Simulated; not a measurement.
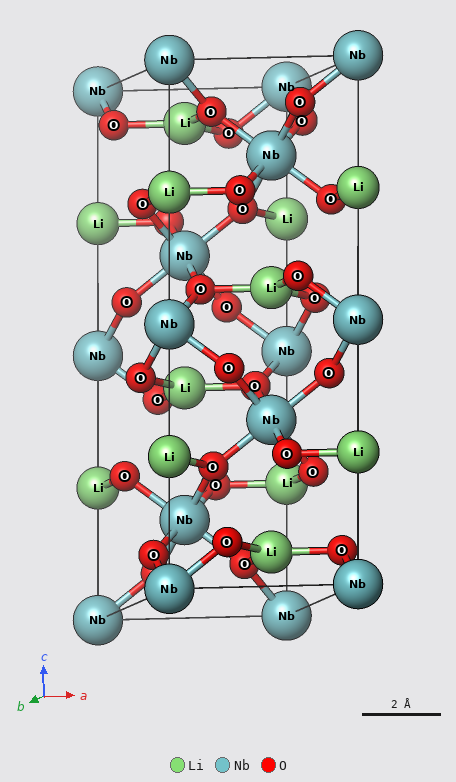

Fig. 1: The structure (ball-and-stick view of the cell 3 times as large as that of the calculation, set on its symmetry axes, seen at an oblique angle).

Single-point calculation, with input and output: LiNbO$_{3}$

LiNbO$_{3}$ (R-3c, 10 atoms in the cell), computed with DFT LDA, scalar-relativistic, plane waves, PAW, PAW set soft_1, no spin polarisation.

The structure derives from an entry of the Crystallography Open Database. Figures and captions count atoms from 1; the log counts them from 0 in places.

Input file:
```yaml
crystal:
  lattice:
    - [2.4427, 1.4102935026, 4.5941]
    - [-2.4427, 1.4102935026, 4.5941]
    - [0.0, -2.8205870051, 4.5941]
  atoms:
    - { symbol: Li, position: [0.25, 0.25, 0.25] }
    - { symbol: Li, position: [0.75, 0.75, 0.75] }
    - { symbol: Nb, position: [0.0, 0.0, 0.0] }
    - { symbol: Nb, position: [0.5, 0.5, 0.5] }
    - { symbol: O, position: [0.1254179676, 0.3745820324, 0.75] }
    - { symbol: O, position: [0.75, 0.1254179676, 0.3745820324] }
    - { symbol: O, position: [0.3745820324, 0.75, 0.1254179676] }
    - { symbol: O, position: [0.8745820324, 0.6254179676, 0.25] }
    - { symbol: O, position: [0.25, 0.8745820324, 0.6254179676] }
    - { symbol: O, position: [0.6254179676, 0.25, 0.8745820324] }
basis:
  ecutwfc: 520.0
kpoints:
  mp_grid: { grid: [6, 6, 6] }
hamiltonian:
  xc: lda
  pseudopotentials: { kind: paw, paw: { folder: soft_1 } }
scf:
  occupations: { method: gaussian, width: 0.05 }
output:
  forces: true
  stress: true
  eigenvalues: true
  write_density: true
  write_potential: true
  elf: true
  volumetric_format: npy
```

Machine: 2 threads of Arm Neoverse N1, 98 GiB of memory available, shared host.

Launch command:
```bash
dft run input.yaml --threads 2 --pin off --max-ram 4096MiB --backend cpu --events-out ev --progress --plain --runs-dir out
```

Log:
```
Warning: [file] the record states the generating functional pbe (its physics header spells it `PBE`), which answers neither for hamiltonian.xc's functional nor for the lda family's — results may be inconsistent (PPs are generated against a specific XC)
Warning: [file] the record states the generating functional pbe (its physics header spells it `PBE`), which answers neither for hamiltonian.xc's functional nor for the lda family's — results may be inconsistent (PPs are generated against a specific XC)
Warning: [file] the record states the generating functional pbe (its physics header spells it `PBE`), which answers neither for hamiltonian.xc's functional nor for the lda family's — results may be inconsistent (PPs are generated against a specific XC)
Engine: dft, aarch64-unknown-linux-gnu
Pseudopotentials: kind: paw
Pseudopotential: Li, paw, valence charge 3, recommended cutoff 420 eV (normal), [file]
Pseudopotential: Nb, paw, valence charge 13, recommended cutoff 420 eV (normal), [file]
Pseudopotential: O, paw, valence charge 6, recommended cutoff 420 eV (normal), [file]
Functional definition: SPW92
  exchange = slater_x
  correlation = pw_c
Crystal: 10 atoms, lattice volume = 94.958 Å³
Basis set: ecut = 520 eV, 2543 PW (Γ)
Bands: 44, of which v1, the nominal top of the filled ones, is band 34 counted from 1 (33 counted from 0)
Symmetry: 12 space group operations
Space group: R-3c (ITA 167), of the structure as read, at distance tolerance 4.6e-5 Å
k-points: 32 of 216
Non-local potential: Li, projectors of the file, l = 0: 3, l = 1: 2, l = 2: 1
Non-local potential: Nb, projectors of the file, l = 0: 3, l = 1: 2, l = 2: 2, l = 3: 1
Non-local potential: O, projectors of the file, l = 0: 2, l = 1: 2, l = 2: 1
PAW form: soft (Blöchl's): semilocal exchange-correlation on the pseudo side does not see the compensation charge
PAW frozen core: Nb, regenerated for the run's functional, and the local potential with it (the file was generated under x = pbe(κ = 0.804, μ = 0.2195149727645171), c = pbe(β = 0.06672455060314922))
PAW frozen core: O, regenerated for the run's functional, and the local potential with it (the file was generated under x = pbe(κ = 0.804, μ = 0.2195149727645171), c = pbe(β = 0.06672455060314922))
PAW one-centre angular grid: Li, 110 points (default); XC on 64 Gauss nodes
PAW one-centre angular grid: Nb, 590 points (default); XC on 64 Gauss nodes
PAW one-centre angular grid: O, 110 points (default); XC on 64 Gauss nodes
Initial density: superposition of atomic densities (chi_scale 0.1, normalization cell, long waves kept (reshape's long-wave potential 0.00 eV rms))
Initial wavefunctions: pseudopotential atomic-orbital guess
Functional: x = slater, c = lda
SCF iter   1: F=—  HF=-12632.877643 eV  |F-HF|=—  |Δ(HF+E_count)|=         —  Δρ=1.06e-1  dr2=9.94e0  ethr=3.10e-3  ⟨swp⟩=6.0  Hψ=5720  notcnv=0  defer=7
preconditioner: auto → Resta (q_TF=auto, 2.581 Å⁻¹)  ε∞=3.7  [insulator: Δε(μ)=4.435 eV  Ē_g=17.983 eV  σ=0.050 eV  W_gap=1.00  n_scr=26 (ndim 8)  ℏωp=29.5 eV  f_vac=0.000  D(μ)=0.00/eV (n_scr^D=0)  ε∞_Penn≈3.7]
SCF iter   2: F=—  HF=-12630.833219 eV  |F-HF|=—  |Δ(HF+E_count)|=    2.04e0  Δρ=4.88e-2  dr2=9.04e-1  ethr=3.10e-3  ⟨swp⟩=3.0  Hψ=2758  notcnv=0  defer=116
SCF iter   3: F=—  HF=-12630.659742 eV  |F-HF|=—  |Δ(HF+E_count)|=   1.73e-1  Δρ=2.28e-2  dr2=2.32e-1  ethr=1.33e-3  ⟨swp⟩=2.1  Hψ=2073  notcnv=0  defer=116
SCF iter   4: F=—  HF=-12630.618540 eV  |F-HF|=—  |Δ(HF+E_count)|=   4.12e-2  Δρ=5.52e-3  dr2=1.51e-2  ethr=3.42e-4  ⟨swp⟩=2.0  Hψ=1579  notcnv=0  defer=116
SCF iter   5: F=—  HF=-12630.616838 eV  |F-HF|=—  |Δ(HF+E_count)|=   1.70e-3  Δρ=7.08e-4  dr2=3.97e-4  ethr=2.23e-5  ⟨swp⟩=2.1  Hψ=2542  notcnv=0  defer=116
SCF iter   6: F=—  HF=-12630.616795 eV  |F-HF|=—  |Δ(HF+E_count)|=   4.21e-5  Δρ=1.63e-4  dr2=2.60e-5  ethr=5.84e-7  ⟨swp⟩=2.0  Hψ=1537  notcnv=0  defer=116
SCF iter   7: F=—  HF=-12630.616945 eV  |F-HF|=—  |Δ(HF+E_count)|=   1.50e-4  Δρ=1.78e-5  dr2=3.96e-7  ethr=3.83e-8  ⟨swp⟩=2.5  Hψ=2173  notcnv=0  defer=116
SCF iter   8: F=-12630.616945 eV  HF=-12630.616945 eV  |F-HF|=7.93e-9  |Δ(HF+E_count)|=   3.47e-8  Δρ=3.96e-6  dr2=1.37e-8  ethr=1.47e-10  ⟨swp⟩=14.9  Hψ=9426  notcnv=0
SCF 1 converged in 8 iterations: F = -12630.616945 eV  dr2 = 1.37e-8
  greatest PAW one-centre occupation: 1.000 electrons in one spin orbital (limit 2), on the Li atom at site 1 (counted from 0), in its partial waves of l = 0
SCF converged after 8 iterations
Free energy (F): -12630.616945 eV
Harris-Foulkes:  -12630.616945 eV  (|F-HF|=7.93e-9)
Internal energy: -12630.616945 eV  (E = F + TS)
E sigma→0 (E₀):  -12630.616945 eV
Fermi energy:    9.943382 eV
--- Per-component energies (eV) ---
  E_band       = -437.773674
  E_kinetic    = 1812.462986
  E_local      = -3959.659838  (includes V_loc(G=0)·N_el)
  E_nonlocal   = 477.091919
  E_hartree    = 1375.679330
  E_xc         = -777.546169
  E_vxc        = -977.202823  (∫ρ·V_xc dr)
  E_paw        = -6901.350563  (= ΣΔE_a)
  E_vpaw       = -541.825613  (= ΣTr[D̂ρ^β])
  E_aug_tail   = 0.001556  (compensation charges beyond the density's cutoff)
  E_ewald      = -4658.729080
  E_core_change = 1.432916  (= ΣΔE_core)
  E_smearing   = -0.000000  (= −TS)
  E_closure    = -0.000000  (closes the sum)
  Σ components = -12630.616945   (vs F -12630.616945, Δ=0.00e0)
--- Forces (eV/Å), atoms counted from 1 ---
  atom   1  Li    -0.00000000     0.00000000     0.00000000
  atom   2  Li     0.00000000     0.00000000     0.00000000
  atom   3  Nb     0.00000000     0.00000000     0.00000000
  atom   4  Nb     0.00000000     0.00000000     0.00000000
  atom   5  O     -0.78500506    -0.00000000     0.00000000
  atom   6  O      0.39250253    -0.67983432     0.00000000
  atom   7  O      0.39250253     0.67983432    -0.00000000
  atom   8  O      0.78500506     0.00000000    -0.00000000
  atom   9  O     -0.39250253     0.67983432    -0.00000000
  atom  10  O     -0.39250253    -0.67983432     0.00000000
  max |Σ_I F_I| component: 1.11e-16 eV/Å
--- Stress (GPa, compression-positive) ---
       26.696806       0.000000      -0.000000
        0.000000      26.696806      -0.000000
        0.000000      -0.000000      14.111273
  P = ⅓ Tr σ = 22.5016 GPa (225.016 kbar)
--- Band table (eV; the first three rows and the last of 32) ---
  k-point 0: bands = ["-45.1917", "-45.1659", "-32.7474", "-32.7431", "-21.7706", "-21.7332", "-21.7332", "-21.4843", "-21.4843", "-21.4385", "-8.6222", "-8.0646", "-8.0646", "-6.3543", "-6.2505", "-6.2505", "3.0238", "3.0238", "3.2102", "3.5863", "3.5863", "4.9786", "6.1476", "6.1476", "6.8408", "7.1382", "7.5344", "7.9491", "7.9491", "8.2655", "8.2655", "8.4008", "8.4463", "8.4463", "11.3725", "11.3725", "11.8605", "13.9700", "13.9700", "15.1422", "16.3352", "17.4413", "17.4413", "19.7376"]
  k-point 1: bands = ["-45.1900", "-45.1676", "-32.7472", "-32.7434", "-21.7496", "-21.7193", "-21.7178", "-21.5035", "-21.5024", "-21.4619", "-8.4816", "-7.9658", "-7.9640", "-6.4926", "-6.4221", "-6.3989", "3.2664", "3.3334", "3.4262", "3.6940", "3.7443", "4.9525", "5.9375", "6.1774", "6.5912", "6.9973", "7.3295", "7.6127", "7.7397", "7.9906", "8.1998", "8.2292", "8.4172", "8.4772", "11.6775", "11.7543", "12.1409", "14.0483", "14.0487", "14.8414", "16.7285", "17.3336", "17.4536", "19.6700"]
  k-point 2: bands = ["-45.1852", "-45.1723", "-32.7465", "-32.7442", "-21.6913", "-21.6790", "-21.6749", "-21.5542", "-21.5507", "-21.5250", "-8.0893", "-7.6878", "-7.6877", "-6.8940", "-6.8254", "-6.7699", "3.8358", "3.9992", "4.0342", "4.1410", "4.2495", "5.0335", "5.4518", "5.8197", "5.8265", "6.4835", "6.5274", "6.7806", "7.7037", "7.9108", "8.0695", "8.1563", "8.3844", "8.3998", "12.4050", "12.4326", "12.8177", "13.8367", "13.9036", "14.2295", "17.5122", "17.6090", "17.8225", "19.4071"]
  k-point 31: bands = ["-45.1788", "-45.1788", "-32.7453", "-32.7453", "-21.6121", "-21.6121", "-21.6121", "-21.6121", "-21.6120", "-21.6120", "-7.5781", "-7.5781", "-7.2386", "-7.2386", "-7.2386", "-7.2386", "4.3924", "4.3924", "4.3924", "4.3924", "4.6972", "4.6972", "5.4009", "5.4009", "5.4009", "5.4009", "6.1961", "6.1961", "7.9156", "7.9156", "8.3041", "8.3041", "8.3041", "8.3041", "13.5468", "13.5468", "13.6278", "13.6278", "13.6278", "13.6278", "18.0269", "18.0269", "18.6088", "18.6088"]
```

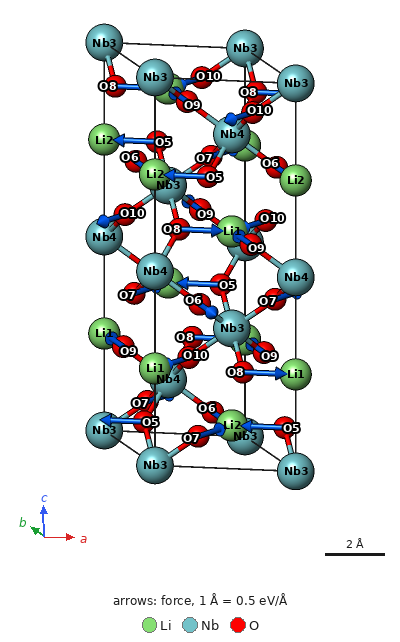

Fig. 2: Forces on the atoms as blue arrows (ball-and-stick view of the cell 3 times as large as that of the calculation, set on its symmetry axes, seen slightly off an axis; atoms are numbered from 1 in the order of the input). The largest act on all 6 O atoms (0.79 eV/Å). The geometry is not a stationary point of this energy.

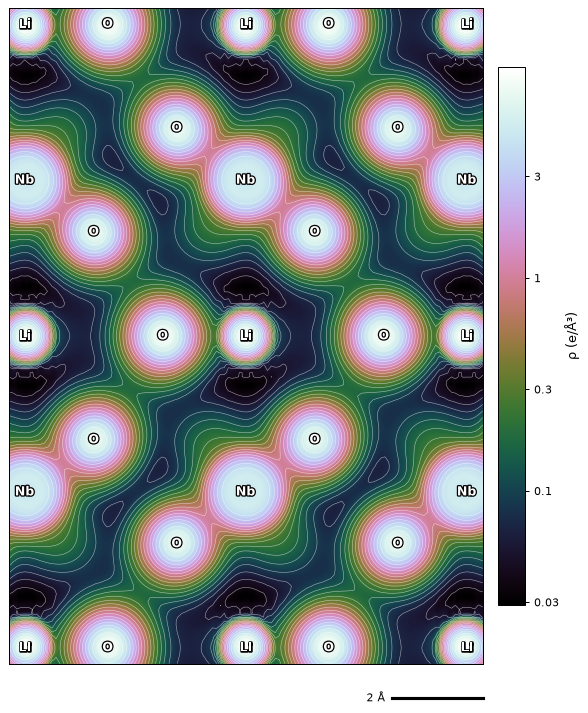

Fig. 3: Valence electron density on the (100) plane of the conventional cell. Atoms in the plane: Li, Nb and O. Li–O (1.83 Å): ρ is about 0.48 e/Å³ halfway. Nb–O (1.92 Å): the density is about 1.1 e/Å³ at the midpoint. Away from the nuclei the density in this plane falls to 0.03 e/Å³ at its lowest. Core electrons are frozen (PAW), so the fields are smoothed inside the atomic spheres.

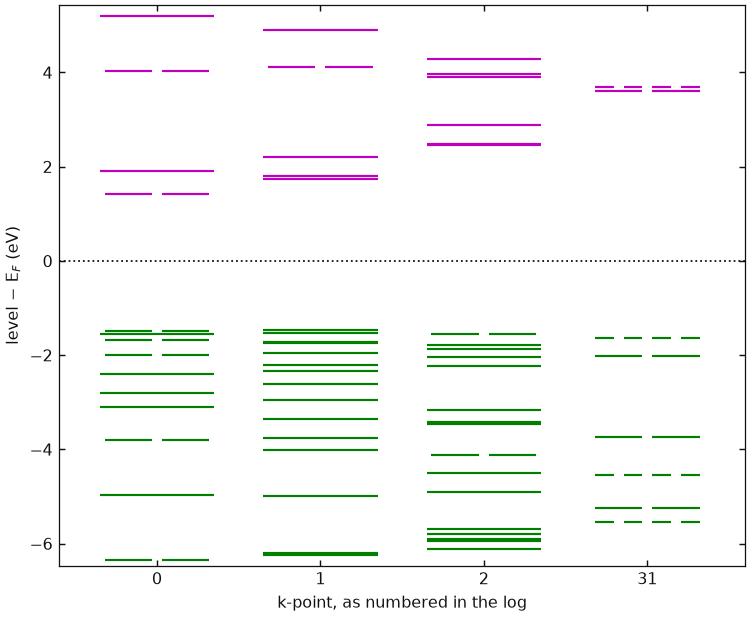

Fig. 4: Kohn–Sham levels near the Fermi level (dotted) at the few k-points that the log prints; levels within 0.02 eV of each other stand side by side. Among these points the highest filled and lowest empty levels are 2.90 eV apart; the gap on the full mesh, 2.77 eV, has an edge at a point that isn't printed.

Results in brief:

| quantity | value |
| --- | --- |
| outcome | converged |
| space group (tolerance 0.01 Å) | R-3c (167) |
| electrons treated | 68 |
| free energy | −12630.6169 eV |
| Fermi energy | 9.943 eV |
| gap on the k-point mesh | 2.77 eV |
| pressure | 22.50 GPa |
| largest force (length of the vector) | 0.785 eV/Å |
| wall time | 13 s (CPU time 25 s) |
| peak memory | 0.47 GiB |

Remarks:

Warnings of the run: the PAW datasets were made with another functional. The cell is under a pressure of 23 GPa at this level, so it is not at its equilibrium volume.
